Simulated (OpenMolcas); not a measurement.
Multiconfigurational calculation for Mn³⁺

System: Mn³⁺, among 6 point charges of −1 e at 1.76 Å, trigonal antiprism (D3d), axial distortion 1.18, whose field is part of the energies.
Method: state-averaged SS-CASPT2, IPEA shift 0.25, imaginary shift 0.1 hartree, closed shells 3s 3p correlated, active space 4 electrons in the shell 3d, basis ANO-RCC-VDZP, DKH2 scalar Hamiltonian, spin-orbit coupling by RASSI with atomic mean-field integrals (OpenMolcas).

## Input
```
&GATEWAY
Coord
1

Mn 0.0 0.0 0.0
Basis=ANO-RCC-VDZP
Group=XYZ
NoMove
AngMom=0.0 0.0 0.0
AMFI
XField
3 Angstrom 0
0.000000 1.589712 0.755258 -1.000000
1.376731 -0.794856 0.755258 -1.000000
1.376731 0.794856 -0.755258 -1.000000
&SEWARD
&RASSCF
FileOrb=start.orb
Symmetry=1
Spin=5
nActEl=4 0 0
Inactive=3 6
Ras2=5 0
CIRoot=5 5 1
SDav=5
CIMx=300
Iter=120 100
PrWF=0.3
OrbListing=Nothing
MaxOrb=0
>>> COPY $Project.JobIph JOB001
&RASSCF
FileOrb=start.orb
Symmetry=1
Spin=3
nActEl=4 0 0
Inactive=3 6
Ras2=5 0
CIRoot=45 45 1
SDav=45
CIMx=300
Iter=120 100
PrWF=0.3
OrbListing=Nothing
MaxOrb=0
>>> COPY $Project.JobIph JOB002
&RASSCF
FileOrb=start.orb
Symmetry=1
Spin=1
nActEl=4 0 0
Inactive=3 6
Ras2=5 0
CIRoot=50 50 1
SDav=50
CIMx=300
Iter=120 100
PrWF=0.3
OrbListing=Nothing
MaxOrb=0
>>> COPY $Project.JobIph JOB003
&RASSI
NrOfJobIphs=3 5 45 50
1 2 3 4 5
1 2 3 4 5 6 7 8 9 10 11 12 13 14 15 16 17 18 19 20 21 22 23 24 25 26 27
28 29 30 31 32 33 34 35 36 37 38 39 40 41 42 43 44 45
1 2 3 4 5 6 7 8 9 10 11 12 13 14 15 16 17 18 19 20 21 22 23 24 25 26 27
28 29 30 31 32 33 34 35 36 37 38 39 40 41 42 43 44 45 46 47 48 49 50
IphNames
JOB001
JOB002
JOB003
EJob
SpinOrbit
DIPRint=1.0
SOCoupling=1000.0
Subsets=2
Property=9
'ANGMOM' 1 'ANGMOM' 2 'ANGMOM' 3 'MLTPL  1' 1 'MLTPL  1' 2 'MLTPL  1' 3
'AMFI' 1 'AMFI' 2 'AMFI' 3
SOProperty=3
'ANGMOM' 1 'ANGMOM' 2 'ANGMOM' 3
>>> COPY JOB001 $Project.JobIph
&CASPT2
Multistate=5 1 2 3 4 5
NoMult
Frozen=2 3
IPEA=0.25
Imaginary=0.1
MaxIter=60
WThr=0.0 0.3 0.05
PrWF=0.5
NoMix
>>> COPY JOB002 $Project.JobIph
&CASPT2
Multistate=45 1 2 3 4 5 6 7 8 9 10 11 12 13 14 15 16 17 18 19 20 21 22
23 24 25 26 27 28 29 30 31 32 33 34 35 36 37 38 39 40 41 42 43 44 45
NoMult
Frozen=2 3
IPEA=0.25
Imaginary=0.1
MaxIter=60
WThr=0.0 0.3 0.05
PrWF=0.5
NoMix
>>> COPY JOB003 $Project.JobIph
&CASPT2
Multistate=50 1 2 3 4 5 6 7 8 9 10 11 12 13 14 15 16 17 18 19 20 21 22
23 24 25 26 27 28 29 30 31 32 33 34 35 36 37 38 39 40 41 42 43 44 45 46
47 48 49 50
NoMult
Frozen=2 3
IPEA=0.25
Imaginary=0.1
MaxIter=60
WThr=0.0 0.3 0.05
PrWF=0.5
NoMix
```

The file start.orb holds starting orbitals from an earlier step. A driver script formed the levels outside the program, from RASSI's spin-orbit matrix and the CASPT2 energies (for multi-state variants, the effective Hamiltonian), averaged over the components of each term or state. The log and the time are those of the CASPT2 step.

Hardware: 1 thread of Arm Neoverse V1, 24 GiB of memory available, shared host.

Run as:
```bash
OMP_NUM_THREADS=1 MOLCAS_MEM=1689 MOLCAS_PROJECT=a pymolcas a.inp > a.log  # once for each step of the input, in one work folder
```

## Output (extracts)
```
--- CASPT2 ---
Orbital specifications:
      -----------------------

      Symmetry species                           1   2
                                                ag  au
      Frozen orbitals                            2   3
      Inactive orbitals                          1   3
      Active orbitals                            5   0
      Secondary orbitals                         7  13
      Deleted orbitals                           0   0
      Number of basis functions                 15  19
Type of calculation                        SS-CASPT2
      Fock operator                              state-specific
      IPEA shift                                 0.25
      Real shift                                 0.00
      Imaginary shift                            0.10
      The input orbitals will be transformed to quasi-canonical
Reference energy:       -1160.8349243001
      E2 (Non-variational):      -0.2622842761
      Shift correction:          -0.0000781949
      E2 (Variational):          -0.2623624710
      Total energy:           -1161.0972867711
      Residual norm:              0.0000000528
      Reference weight:           0.96011
      Contributions to the CASPT2 correlation energy
      Active & Virtual Only:         -0.0331860062
      One Inactive Excited:          -0.1277429261
      Two Inactive Excited:          -0.1013553437
Reference energy:       -1160.8349242990
      E2 (Non-variational):      -0.2621675186
      Shift correction:          -0.0000777782
      E2 (Variational):          -0.2622452968
      Total energy:           -1161.0971695958
      Residual norm:              0.0000000491
      Reference weight:           0.96018
      Contributions to the CASPT2 correlation energy
      Active & Virtual Only:         -0.0331073405
      One Inactive Excited:          -0.1277188192
      Two Inactive Excited:          -0.1013413589
::    CASPT2 Root  1     Total energy:  -1161.09728677
::    CASPT2 Root  2     Total energy:  -1161.09716960
::    CASPT2 Root  3     Total energy:  -1161.07332815
::    CASPT2 Root  4     Total energy:  -1161.07329768
::    CASPT2 Root  5     Total energy:  -1161.06167494
--- CASPT2 ---
Orbital specifications:
      -----------------------

      Symmetry species                           1   2
                                                ag  au
      Frozen orbitals                            2   3
      Inactive orbitals                          1   3
      Active orbitals                            5   0
      Secondary orbitals                         7  13
      Deleted orbitals                           0   0
      Number of basis functions                 15  19
Type of calculation                        SS-CASPT2
      Fock operator                              state-specific
      IPEA shift                                 0.25
      Real shift                                 0.00
      Imaginary shift                            0.10
      The input orbitals will be transformed to quasi-canonical
Reference energy:       -1160.7347890801
      E2 (Non-variational):      -0.2668526522
      Shift correction:          -0.0000881044
      E2 (Variational):          -0.2669407566
      Total energy:           -1161.0017298367
      Residual norm:              0.0000007450
      Reference weight:           0.95878
      Contributions to the CASPT2 correlation energy
      Active & Virtual Only:         -0.0350809917
      One Inactive Excited:          -0.1323575140
      Two Inactive Excited:          -0.0994141465
Reference energy:       -1160.7306014678
      E2 (Non-variational):      -0.2666155668
      Shift correction:          -0.0000955821
      E2 (Variational):          -0.2667111489
      Total energy:           -1160.9973126167
      Residual norm:              0.0000002338
      Reference weight:           0.95854
      Contributions to the CASPT2 correlation energy
      Active & Virtual Only:         -0.0345112210
      One Inactive Excited:          -0.1332869154
      Two Inactive Excited:          -0.0988174303
::    CASPT2 Root  1     Total energy:  -1161.00172984
::    CASPT2 Root  2     Total energy:  -1160.99731262
::    CASPT2 Root  3     Total energy:  -1160.99737985
::    CASPT2 Root  4     Total energy:  -1160.99364363
::    CASPT2 Root  5     Total energy:  -1160.99026206
::    CASPT2 Root  6     Total energy:  -1160.99027201
::    CASPT2 Root  7     Total energy:  -1160.99128981
::    CASPT2 Root  8     Total energy:  -1160.99117085
::    CASPT2 Root  9     Total energy:  -1160.98562252
::    CASPT2 Root 10     Total energy:  -1160.98927257
::    CASPT2 Root 11     Total energy:  -1160.98293824
::    CASPT2 Root 12     Total energy:  -1160.98294715
::    CASPT2 Root 13     Total energy:  -1160.97897307
::    CASPT2 Root 14     Total energy:  -1160.97410449
::    CASPT2 Root 15     Total energy:  -1160.97378907
::    CASPT2 Root 16     Total energy:  -1160.97290406
::    CASPT2 Root 17     Total energy:  -1160.96895515
::    CASPT2 Root 18     Total energy:  -1160.96908287
::    CASPT2 Root 19     Total energy:  -1160.96704164
::    CASPT2 Root 20     Total energy:  -1160.96507687
::    CASPT2 Root 21     Total energy:  -1160.96502621
::    CASPT2 Root 22     Total energy:  -1160.95940435
::    CASPT2 Root 23     Total energy:  -1160.95930183
::    CASPT2 Root 24     Total energy:  -1160.95947561
::    CASPT2 Root 25     Total energy:  -1160.95143019
::    CASPT2 Root 26     Total energy:  -1160.95146220
::    CASPT2 Root 27     Total energy:  -1160.94972573
::    CASPT2 Root 28     Total energy:  -1160.94823017
::    CASPT2 Root 29     Total energy:  -1160.94495524
::    CASPT2 Root 30     Total energy:  -1160.94498607
--- CASPT2 ---
Orbital specifications:
      -----------------------

      Symmetry species                           1   2
                                                ag  au
      Frozen orbitals                            2   3
      Inactive orbitals                          1   3
      Active orbitals                            5   0
      Secondary orbitals                         7  13
      Deleted orbitals                           0   0
      Number of basis functions                 15  19
Type of calculation                        SS-CASPT2
      Fock operator                              state-specific
      IPEA shift                                 0.25
      Real shift                                 0.00
      Imaginary shift                            0.10
      The input orbitals will be transformed to quasi-canonical
Reference energy:       -1160.6803325734
      E2 (Non-variational):      -0.2666428371
      Shift correction:          -0.0000841235
      E2 (Variational):          -0.2667269606
      Total energy:           -1160.9470595340
      Residual norm:              0.0000004010
      Reference weight:           0.95922
      Contributions to the CASPT2 correlation energy
      Active & Virtual Only:         -0.0328831262
      One Inactive Excited:          -0.1380588696
      Two Inactive Excited:          -0.0957008412
Reference energy:       -1160.6797000493
      E2 (Non-variational):      -0.2685280083
      Shift correction:          -0.0000936551
      E2 (Variational):          -0.2686216635
      Total energy:           -1160.9483217128
      Residual norm:              0.0000008000
      Reference weight:           0.95840
      Contributions to the CASPT2 correlation energy
      Active & Virtual Only:         -0.0335076322
      One Inactive Excited:          -0.1389106662
      Two Inactive Excited:          -0.0961097099
::    CASPT2 Root  1     Total energy:  -1160.94705953
::    CASPT2 Root  2     Total energy:  -1160.94832171
::    CASPT2 Root  3     Total energy:  -1160.94826850
::    CASPT2 Root  4     Total energy:  -1160.94971821
::    CASPT2 Root  5     Total energy:  -1160.94973611
::    CASPT2 Root  6     Total energy:  -1160.94665796
::    CASPT2 Root  7     Total energy:  -1160.93982864
::    CASPT2 Root  8     Total energy:  -1160.94525729
::    CASPT2 Root  9     Total energy:  -1160.94516529
::    CASPT2 Root 10     Total energy:  -1160.94188998
::    CASPT2 Root 11     Total energy:  -1160.93169050
::    CASPT2 Root 12     Total energy:  -1160.93195230
::    CASPT2 Root 13     Total energy:  -1160.93422844
::    CASPT2 Root 14     Total energy:  -1160.92385176
::    CASPT2 Root 15     Total energy:  -1160.92383464
::    CASPT2 Root 16     Total energy:  -1160.92737199
::    CASPT2 Root 17     Total energy:  -1160.92728299
::    CASPT2 Root 18     Total energy:  -1160.91810552
::    CASPT2 Root 19     Total energy:  -1160.91339611
::    CASPT2 Root 20     Total energy:  -1160.91358216
::    CASPT2 Root 21     Total energy:  -1160.91638834
::    CASPT2 Root 22     Total energy:  -1160.90148700
::    CASPT2 Root 23     Total energy:  -1160.90160817
::    CASPT2 Root 24     Total energy:  -1160.90416400
::    CASPT2 Root 25     Total energy:  -1160.90368899
::    CASPT2 Root 26     Total energy:  -1160.89150206
::    CASPT2 Root 27     Total energy:  -1160.89175345
::    CASPT2 Root 28     Total energy:  -1160.88814688
::    CASPT2 Root 29     Total energy:  -1160.87824180
::    CASPT2 Root 30     Total energy:  -1160.86910088
```

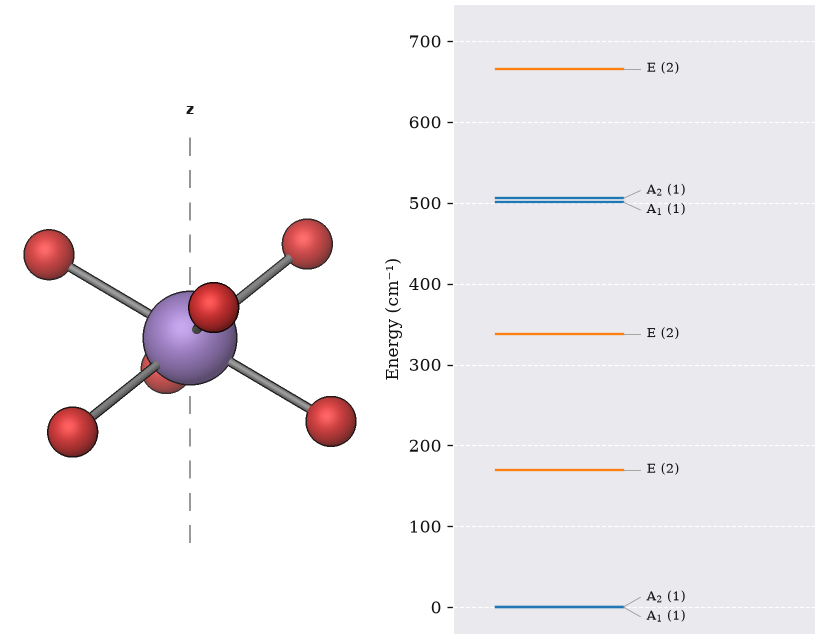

Mn³⁺ (3d⁴) among 6 point charges of −1 e at 1.76 Å, arranged as: trigonal antiprism (D3d), axial distortion 1.18, with its levels. Labels give the representation in O, Td, D4 or D3 as the site allows (double group for half-integer spin) where it could be assigned and, in brackets, the degeneracy; spin-free states, where drawn, share the zero of the spin-orbit levels. The ground level is A₁, non-degenerate, 100 % from states of spin multiplicity 5. The next level lies only 0.17 cm⁻¹ higher, so the two form a quasi-doublet; the first real gap is 170 cm⁻¹.

## Key numbers

| quantity | value |
| --- | --- |
| outcome | converged |
| energy of the lowest spin-free term | −1161.09723 hartree |
| energy of the lowest spin-orbit level | −1161.09889 hartree |
| CASPT2 correlation energy | −0.2623 hartree |
| largest spread among components of a term | 106.0 cm⁻¹ |
| lowest reference weight | 0.946 |
| wall time | 7.1 s |

## Notes

The components of ¹E, which symmetry makes degenerate, are split by 106 cm⁻¹ in CASPT2, and those of 6 more by over 50 cm⁻¹. This is an artefact; the levels of such states rest on averages and are uncertain by about as much. Caveats: point charges lack covalency, field too small at true ligand charges; small active space favours high spin, ground spin may be wrong.
